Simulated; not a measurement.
# GdMn$_{2}$As$_{2}$: single-point calculation

System: GdMn$_{2}$As$_{2}$ (P-3m1, 5 atoms in the cell).
Method: DFT, PBEsol, plane waves, PAW, spin-polarised.

The structure derives from an entry of the Crystallography Open Database. Figures and captions count atoms from 1; the log counts them from 0 in places.

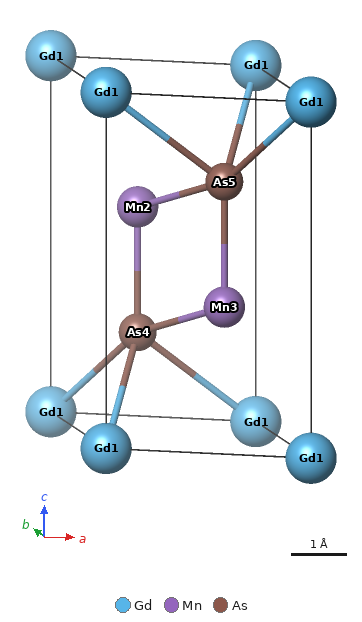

*The input geometry (ball-and-stick view of the cell of the calculation, seen slightly off an axis; atoms are numbered from 1 in the order of the input). An atom can appear more than once, as a periodic image.*

Near neighbours in the periodic cell (some may lie outside the picture): Gd has 6 As at 2.88 Å; Mn has 4 As at 2.36 to 2.39 Å; As has 3 Gd at 2.88 Å and 4 Mn at 2.36 to 2.39 Å.

Input file:
```yaml
crystal:
  lattice:
    - [3.9212818806, 0.0, 0.0]
    - [-1.9606409403, 3.395929724, 0.0]
    - [0.0, 0.0, 6.6947228305]
  atoms:
    - { symbol: Gd, position: [0.0, 0.0, 0.0], spin: 7.61 }
    - { symbol: Mn, position: [0.3333333333, 0.6666666667, 0.6190045629], spin: 2.43 }
    - { symbol: Mn, position: [0.6666666667, 0.3333333333, 0.3809954371], spin: 2.43 }
    - { symbol: As, position: [0.3333333333, 0.6666666667, 0.2669561088] }
    - { symbol: As, position: [0.6666666667, 0.3333333333, 0.7330438912] }
kpoints:
  mp_grid: { grid: [7, 7, 5] }
hamiltonian:
  xc: pbesol
scf:
  occupations: { method: gaussian, width: 0.05 }
  lower_state_search: "off"
  convergence: { dr2_threshold: 1.0e-05 }
output:
  forces: true
  eigenvalues: true
  stress: true
magnetization:
  spin_polarized: true
accuracy: medium
```

Hardware: 8 threads of Intel Xeon (Sapphire Rapids), 64 GiB of memory available, shared host.

Run as:
```bash
dft run input.yaml --threads 8 --pin off --max-ram 14336MiB --backend cpu --events-out ev --progress --plain --runs-dir out
```

Log:
```
Warning: scf.convergence.dr2_threshold = 1e-5 eV is looser than this run's default, which is 1e-7 eV or tighter. The error in the forces grows as the threshold's square root, so leave the key out unless less accurate forces are enough
Warning: output.stress: scf.convergence.dr2_threshold = 1e-5 eV is looser than the 5e-10 eV advised for a printed stress (1e-10 eV for each atom of the cell: 5). What an SCF threshold leaves in a stress goes as its square root, and in the free energy as the threshold itself, and one threshold admits the most on a small cell: of the crystals measured, under no hybrid functional and no lock of the moments, on runs that ended without the residual-converged pass, on stresses that held no estimate of that error, the worst erred by over 100 MPa in a component at 1e-7 eV an atom and by under 5 at 1e-10. Set scf.convergence.dr2_threshold to 5e-10 eV or tighter. The threshold is an SCF's pass mark: one that does not reach it within its budget of iterations ends unconverged, or closes short of it on a stop that the run arms, and scf.convergence.dr2_threshold's page says what that costs each kind of run
Engine: dft, x86_64-unknown-linux-gnu
Pseudopotentials: kind: paw
Pseudopotential: Gd, paw, valence charge 18, recommended cutoff 420 eV (normal), Gd.paw
Pseudopotential: Mn, paw, valence charge 15, recommended cutoff 420 eV (normal), Mn.paw
Pseudopotential: As, paw, valence charge 15, recommended cutoff 420 eV (normal), As.paw
Functional definition: PBEsol
  exchange = pbesol_x
  correlation = pbesol_c
Crystal: 5 atoms, lattice volume = 89.150 Å³
Basis set: ecut = 420 eV, 1775 PW (Γ), exchange–correlation on 54×54×90 points (8 copies of the dense FFT grid, shifted against one another)
Bands: 55, of which v1, the nominal top of the filled ones, is band 39 counted from 1 (38 counted from 0)
Symmetry: 12 space group operations
Space group: P-3m1 (ITA 164), of the structure as read, at distance tolerance 4.5e-5 Å
Magnetic group: BNS 164.85 (UNI 1315), of the structure as read, at distance tolerance 4.5e-5 Å
k-points: 32 of 245
Non-local potential: Gd, projectors of the file, l = 0: 3, l = 1: 2, l = 2: 2, l = 3: 3
Non-local potential: Mn, projectors of the file, l = 0: 3, l = 1: 2, l = 2: 3, l = 3: 1
Non-local potential: As, projectors of the file, l = 0: 2, l = 1: 2, l = 2: 3, l = 3: 1
PAW form: soft (Blöchl's): semilocal exchange-correlation on the pseudo side does not see the compensation charge
PAW frozen core: Gd, regenerated for the run's functional, and the local potential with it (the file was generated under x = pbe(κ = 0.804, μ = 0.2195149727645171), c = pbe(β = 0.06672455060314922))
PAW frozen core: Mn, regenerated for the run's functional, and the local potential with it (the file was generated under x = pbe(κ = 0.804, μ = 0.2195149727645171), c = pbe(β = 0.06672455060314922))
PAW frozen core: As, regenerated for the run's functional, and the local potential with it (the file was generated under x = pbe(κ = 0.804, μ = 0.2195149727645171), c = pbe(β = 0.06672455060314922))
PAW one-centre angular grid: Gd, 590 points (default); XC on 64 Gauss nodes
PAW one-centre angular grid: Mn, 590 points (default); XC on 64 Gauss nodes
PAW one-centre angular grid: As, 590 points (default); XC on 64 Gauss nodes
Initial density: superposition of atomic densities (chi_scale 0.1, normalization cell, long waves kept (reshape's long-wave potential 0.07 eV rms))
Starting moments: Σ|m| = 12.47 μB on 3 of 5 sites
Initial wavefunctions: pseudopotential atomic-orbital guess
Functional: x = pbesol(κ = 0.804, μ = 0.12345679012345678), c = pbesol(β = 0.046)
SCF iter   1: F=—  HF=-26599.403804 eV  |F-HF|=—  |Δ(HF+E_count)|=         —  Δρ=5.04e-1 (↑2.10e-1 ↓5.04e-1)  dr2=6.00e2  dr2_m=3.08e1  M=4.150 μB ∫|m|=4.691 μB  β_m=0.30  ethr=3.10e-3  ⟨swp⟩=5.9  Hψ=11504  notcnv=0  defer=3
preconditioner: auto → Kerker (q_TF=auto, 2.668 Å⁻¹)  [metal: Δε(μ)=0.006 eV  Ē_g=9.576 eV  σ=0.050 eV  W_gap=0.07  n_scr=34 (ndim 8)  ℏωp=24.9 eV  f_vac=0.000  D(μ)=8.02/eV (n_scr^D=98)]
spin=Collinear: Kerker preconditioning applied to the charge; magnetization (m = ρ↑ − ρ↓) channel mixes plain (no charge-response kernel on spin).
SCF iter   2: F=—  HF=-26746.353795 eV  |F-HF|=—  |Δ(HF+E_count)|=    1.47e2  Δρ=5.72e-1 (↑5.72e-1 ↓4.77e-1)  dr2=1.16e3  dr2_m=2.16e1  M=1.241 μB ∫|m|=1.309 μB  β_m=0.30  ethr=3.10e-3  ⟨swp⟩=6.2  Hψ=10543  notcnv=0  defer=424
SCF iter   3: F=—  HF=-26624.786135 eV  |F-HF|=—  |Δ(HF+E_count)|=    1.22e2  Δρ=4.68e-1 (↑4.68e-1 ↓3.50e-1)  dr2=7.58e2  dr2_m=8.60e0  M=1.495 μB ∫|m|=1.690 μB  β_m=0.30  ethr=3.10e-3  ⟨swp⟩=6.4  Hψ=10071  notcnv=0  defer=358
SCF iter   4: F=—  HF=-26605.871913 eV  |F-HF|=—  |Δ(HF+E_count)|=    1.89e1  Δρ=4.05e-1 (↑3.03e-1 ↓4.05e-1)  dr2=6.61e2  dr2_m=3.46e0  M=2.678 μB ∫|m|=2.894 μB  β_m=0.30  ethr=3.10e-3  ⟨swp⟩=4.0  Hψ=9427  notcnv=0  defer=378
SCF iter   5: F=—  HF=-26589.911172 eV  |F-HF|=—  |Δ(HF+E_count)|=    1.60e1  Δρ=3.02e-1 (↑1.10e-1 ↓3.02e-1)  dr2=5.50e1  dr2_m=3.20e1  M=7.752 μB ∫|m|=7.943 μB  β_m=1.00  ethr=3.10e-3  ⟨swp⟩=4.9  Hψ=8188  notcnv=0  defer=430
SCF iter   6: F=—  HF=-26588.800600 eV  |F-HF|=—  |Δ(HF+E_count)|=    1.11e0  Δρ=4.06e-1 (↑1.47e-1 ↓4.06e-1)  dr2=3.42e2  dr2_m=1.92e1  M=3.777 μB ∫|m|=4.158 μB  β_m=0.30  ethr=3.10e-3  ⟨swp⟩=4.3  Hψ=8541  notcnv=0  defer=328
SCF iter   7: F=—  HF=-26589.934709 eV  |F-HF|=—  |Δ(HF+E_count)|=    1.13e0  Δρ=1.86e-1 (↑5.14e-2 ↓1.86e-1)  dr2=5.04e1  dr2_m=7.04e0  M=8.020 μB ∫|m|=8.272 μB  β_m=1.00  ethr=3.10e-3  ⟨swp⟩=5.0  Hψ=7868  notcnv=0  defer=438
SCF iter   8: F=—  HF=-26589.020726 eV  |F-HF|=—  |Δ(HF+E_count)|=   9.14e-1  Δρ=9.50e-2 (↑4.10e-2 ↓9.50e-2)  dr2=7.59e0  dr2_m=3.15e0  M=9.735 μB ∫|m|=10.009 μB  β_m=1.00  ethr=3.10e-3  ⟨swp⟩=2.3  Hψ=6865  notcnv=0  defer=327
SCF iter   9: F=—  HF=-26589.970666 eV  |F-HF|=—  |Δ(HF+E_count)|=   9.50e-1  Δρ=4.40e-2 (↑4.40e-2 ↓3.98e-2)  dr2=7.57e0  dr2_m=1.61e-1  M=10.282 μB ∫|m|=10.559 μB  β_m=1.00  ethr=3.10e-3  ⟨swp⟩=2.6  Hψ=4837  notcnv=0  defer=327
SCF iter  10: F=—  HF=-26592.094379 eV  |F-HF|=—  |Δ(HF+E_count)|=    2.12e0  Δρ=3.24e-2 (↑2.75e-2 ↓3.24e-2)  dr2=3.76e0  dr2_m=1.73e-1  M=10.783 μB ∫|m|=11.078 μB  β_m=1.00  ethr=3.10e-3  ⟨swp⟩=2.5  Hψ=5328  notcnv=0  defer=327
SCF iter  11: F=—  HF=-26593.139084 eV  |F-HF|=—  |Δ(HF+E_count)|=    1.04e0  Δρ=2.52e-2 (↑2.52e-2 ↓2.22e-2)  dr2=2.73e0  dr2_m=3.60e-2  M=10.965 μB ∫|m|=11.288 μB  β_m=1.00  ethr=3.10e-3  ⟨swp⟩=1.8  Hψ=4076  notcnv=0  defer=316
SCF iter  12: F=—  HF=-26593.704125 eV  |F-HF|=—  |Δ(HF+E_count)|=   5.65e-1  Δρ=1.75e-2 (↑1.75e-2 ↓1.61e-2)  dr2=1.22e0  dr2_m=2.93e-2  M=11.139 μB ∫|m|=11.478 μB  β_m=0.30  ethr=3.10e-3  ⟨swp⟩=2.8  Hψ=4307  notcnv=0  defer=317
Mixer restart at iter 12: flushing history
spin-set hold released at iteration 12 (site moments contracting): the magnetisation degrees of freedom join the quasi-Newton model from the next iteration; the mixer history was flushed
SCF iter  13: F=—  HF=-26594.003314 eV  |F-HF|=—  |Δ(HF+E_count)|=   2.99e-1  Δρ=1.21e-2 (↑6.09e-3 ↓1.21e-2)  dr2=1.62e-1  dr2_m=3.89e-2  M=11.206 μB ∫|m|=11.553 μB  β_m=0.62  ethr=1.56e-3  ⟨swp⟩=2.7  Hψ=6024  notcnv=0  defer=309
SCF iter  14: F=—  HF=-26594.723541 eV  |F-HF|=—  |Δ(HF+E_count)|=   7.20e-1  Δρ=3.37e-2 (↑3.37e-2 ↓1.55e-2)  dr2=2.56e0  dr2_m=8.60e-2  M=11.464 μB ∫|m|=11.859 μB  β_m=0.53  ethr=2.07e-4  ⟨swp⟩=4.1  Hψ=8252  notcnv=0  defer=305
SCF iter  15: F=—  HF=-26594.450323 eV  |F-HF|=—  |Δ(HF+E_count)|=   2.73e-1  Δρ=9.46e-3 (↑3.93e-3 ↓9.46e-3)  dr2=6.99e-2  dr2_m=2.69e-2  M=11.546 μB ∫|m|=11.942 μB  β_m=0.52  ethr=2.07e-4  ⟨swp⟩=3.9  Hψ=8063  notcnv=0  defer=302
SCF iter  16: F=—  HF=-26594.438403 eV  |F-HF|=—  |Δ(HF+E_count)|=   1.19e-2  Δρ=6.32e-3 (↑6.32e-3 ↓4.81e-3)  dr2=3.19e-3  dr2_m=2.47e-2  M=11.563 μB ∫|m|=11.974 μB  β_m=0.76  ethr=8.96e-5  ⟨swp⟩=2.8  Hψ=6486  notcnv=0  defer=294
SCF iter  17: F=—  HF=-26594.447397 eV  |F-HF|=—  |Δ(HF+E_count)|=   8.99e-3  Δρ=2.14e-3 (↑1.61e-3 ↓2.14e-3)  dr2=9.47e-3  dr2_m=1.35e-3  M=11.622 μB ∫|m|=12.067 μB  β_m=0.84  ethr=4.10e-6  ⟨swp⟩=2.2  Hψ=6142  notcnv=0  defer=294
SCF iter  18: F=—  HF=-26594.445975 eV  |F-HF|=—  |Δ(HF+E_count)|=   1.42e-3  Δρ=8.14e-4 (↑4.65e-4 ↓8.14e-4)  dr2=3.74e-4  dr2_m=2.79e-4  M=11.643 μB ∫|m|=12.095 μB  β_m=0.76  ethr=4.10e-6  ⟨swp⟩=2.1  Hψ=5731  notcnv=0  defer=294
SCF iter  19: F=—  HF=-26594.446030 eV  |F-HF|=—  |Δ(HF+E_count)|=   5.54e-5  Δρ=3.72e-4 (↑2.00e-4 ↓3.72e-4)  dr2=4.40e-5  dr2_m=6.15e-5  M=11.649 μB ∫|m|=12.103 μB  β_m=0.88  ethr=4.79e-7  ⟨swp⟩=2.0  Hψ=4436  notcnv=0  defer=294
SCF iter  20: F=—  HF=-26594.446050 eV  |F-HF|=—  |Δ(HF+E_count)|=   1.96e-5  Δρ=5.14e-5 (↑5.14e-5 ↓4.68e-5)  dr2=1.74e-5  dr2_m=1.45e-7  M=11.648 μB ∫|m|=12.103 μB  β_m=0.74  ethr=5.64e-8  ⟨swp⟩=2.0  Hψ=5136  notcnv=0  defer=294
SCF iter  21: F=-26594.446040 eV  HF=-26594.446047 eV  |F-HF|=6.69e-6  |Δ(HF+E_count)|=   3.09e-6  Δρ=4.17e-5 (↑2.58e-5 ↓4.17e-5)  dr2=7.38e-6  dr2_m=3.25e-7  M=11.648 μB ∫|m|=12.103 μB  ethr=1.28e-8  ⟨swp⟩=12.6  Hψ=16913  notcnv=0
SCF 1 converged in 21 iterations: F = -26594.446040 eV  dr2 = 7.38e-6
  greatest PAW one-centre occupation: 1.001 electrons in one spin orbital (limit 2), on the Mn atom at site 2 (counted from 0), in its partial waves of l = 1
```

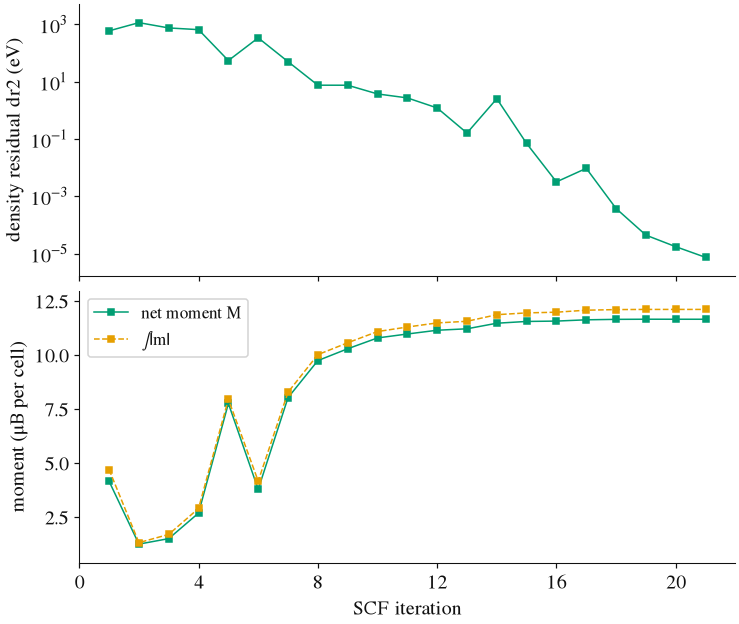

*Convergence of the self-consistent field: density residual dr2 and magnetic moment against the SCF iteration.*

The residual falls unevenly and jumps up by a factor of two or more 3 times on the way down. The net moment goes from 4.2 to 11.6 μB per cell, with excursions between 1.2 and 11.6 on the way.

```
SCF converged after 21 iterations
Magnetization: 11.6482 μB (44.8241 up, 33.1759 down)
Absolute magnetization: 12.0966 μB (∫|ρ↑−ρ↓|, with the PAW one-centre terms)
Spin contamination: 0.1502 ħ² per cell (⟨S²⟩ above its minimum at these occupations)
Per-site moments (μB) at R_I (Å): [(6.898543767518176, 1.189800282533546), (2.236342911088859, 0.9722075645310196), (2.236342911088859, 0.9722075645310193), (-0.07202758543882556, 0.9722075645310196), (-0.07202758543882455, 0.9722075645310193)]
Free energy (F): -26594.446040 eV
Harris-Foulkes:  -26594.446047 eV  (|F-HF|=6.69e-6)
Internal energy: -26594.443299 eV  (E = F + TS)
E sigma→0 (E₀):  -26594.444670 eV
Entropy (-TS):   -0.002741 eV (-0.548 meV/atom)
Fermi energy:    14.494992 eV
--- Per-component energies (eV) ---
  E_band       = -810.004934
  E_kinetic    = 1231.079795
  E_local      = -9231.271423  (includes V_loc(G=0)·N_el)
  E_nonlocal   = -553.015625
  E_hartree    = 4348.926608
  E_xc         = -619.003704
  E_vxc        = -706.852473  (∫ρ·V_xc dr)
  E_paw        = -12479.030303  (= ΣΔE_a)
  E_vpaw       = -247.891890  (= ΣTr[D̂ρ^β])
  E_aug_tail   = -0.000004  (compensation charges beyond the density's cutoff)
  E_ewald      = -9295.061972
  E_core_change = 2.933329  (= ΣΔE_core)
  E_smearing   = -0.002741  (= −TS)
  E_closure    = 0.000000  (closes the sum)
  Σ components = -26594.446040   (vs F -26594.446040, Δ=0.00e0)
--- Forces (eV/Å), atoms counted from 1 ---
  atom   1  Gd     0.00000000     0.00000000     0.00000000
  atom   2  Mn    -0.00000000     0.00000000     0.03123974
  atom   3  Mn     0.00000000    -0.00000000    -0.03123974
  atom   4  As     0.00000000     0.00000000    -0.02982836
  atom   5  As     0.00000000    -0.00000000     0.02982836
  max |Σ_I F_I| component: 3.47e-18 eV/Å
--- Stress (GPa, compression-positive) ---
        0.236269       0.000000       0.000000
       -0.000000       0.236269      -0.000000
       -0.000000      -0.000000       0.237440
  P = ⅓ Tr σ = 0.2367 GPa (2.367 kbar)
--- Band table (eV; the first three rows and the last of 64) ---
  k-point 0 ↑: bands = ["-65.3829", "-65.3628", "-34.3574", "-34.3574", "-34.3018", "-34.3018", "-34.1783", "-34.1255", "-30.2666", "-20.8956", "-20.8956", "-20.8949", "-20.8949", "-20.8922", "-20.8899", "-20.8729", "-20.8729", "-20.8722", "-20.8722", "-7.8774", "-7.6186", "-7.6186", "1.8706", "3.3262", "8.8245", "10.0207", "10.0378", "10.0378", "10.2100", "10.2398", "10.2398", "10.2873", "10.7527", "10.7527", "10.8017", "10.8017", "11.0495", "12.3465", "12.3465", "13.1891", "13.6171", "13.6171", "14.7118", "14.7118", "15.4897", "16.5015", "16.6558", "16.6558", "17.0135", "17.0135", "17.3749", "18.5916", "18.5916", "18.7840", "21.4363"]
  k-point 1 ↑: bands = ["-65.3829", "-65.3628", "-34.3574", "-34.3574", "-34.3018", "-34.3018", "-34.1783", "-34.1255", "-30.2666", "-20.8956", "-20.8956", "-20.8949", "-20.8949", "-20.8923", "-20.8898", "-20.8729", "-20.8729", "-20.8722", "-20.8722", "-7.8783", "-7.6186", "-7.6186", "1.9832", "3.1576", "8.9657", "9.9889", "10.0557", "10.0557", "10.2131", "10.2382", "10.2382", "10.2873", "10.5517", "10.5517", "10.9898", "10.9898", "11.0793", "12.4326", "12.4326", "13.1809", "13.5307", "13.5307", "14.6879", "14.6879", "14.8554", "16.5510", "16.5510", "16.8778", "16.9183", "16.9183", "18.0137", "18.6434", "19.0262", "19.0262", "21.4958"]
  k-point 2 ↑: bands = ["-65.3829", "-65.3628", "-34.3574", "-34.3574", "-34.3018", "-34.3018", "-34.1783", "-34.1256", "-30.2666", "-20.8954", "-20.8954", "-20.8951", "-20.8951", "-20.8924", "-20.8897", "-20.8727", "-20.8727", "-20.8724", "-20.8724", "-7.8798", "-7.6186", "-7.6186", "2.2855", "2.7694", "9.2257", "9.9032", "10.0977", "10.0977", "10.2161", "10.2362", "10.2362", "10.2873", "10.3893", "10.3893", "11.1197", "11.1197", "11.1385", "12.5944", "12.5944", "13.1717", "13.3807", "13.3807", "14.2429", "14.6300", "14.6300", "16.3510", "16.3510", "16.8944", "16.8944", "17.2476", "18.2325", "19.3341", "19.8665", "19.8665", "21.2675"]
  k-point 31 ↓: bands = ["-62.8724", "-62.8683", "-31.9121", "-31.9040", "-31.8249", "-31.7754", "-31.7638", "-31.7421", "-27.2264", "-20.9142", "-20.9137", "-20.9128", "-20.9112", "-20.9025", "-20.9019", "-20.8934", "-20.8931", "-20.8930", "-20.8927", "-5.7450", "-5.6364", "-5.6201", "3.3208", "3.5646", "9.7188", "9.8940", "10.6600", "11.0815", "11.5443", "11.5961", "13.5922", "13.9452", "13.9948", "14.2569", "15.0797", "15.2326", "15.2399", "15.3286", "15.3306", "15.3453", "15.3758", "15.4258", "15.5933", "15.7360", "16.1865", "16.3398", "17.0546", "18.1262", "18.3565", "19.3772", "20.3247", "20.8069", "21.5125", "22.1903", "22.4678"]
```

Summary:

```tsv
quantity	value
outcome	converged
space group (tolerance 0.01 Å)	P-3m1 (164)
electrons treated	78
free energy	−26594.4460 eV
Fermi energy	14.495 eV
gap on the k-point mesh	none (metallic)
net moment of the cell	11.65 μB
integrated absolute moment	12.10 μB
pressure	0.24 GPa
largest force (length of the vector)	0.031 eV/Å
wall time	5.2 s (CPU time 34 s)
peak memory	0.74 GiB
```

Remarks:

Settings chosen away from the usual ones: scf.convergence.dr2_threshold set to 1e-05; accuracy set to medium; kpoints.mp_grid.grid set to [7, 7, 5] (from [9, 9, 6]); basis.ecutwfc removed. These settings are looser than, or depart from, a standard set-up, so the numbers are not reference values for this system. The program warns: the SCF threshold is loose for the printed forces; the SCF threshold is looser than advised for the printed stress.
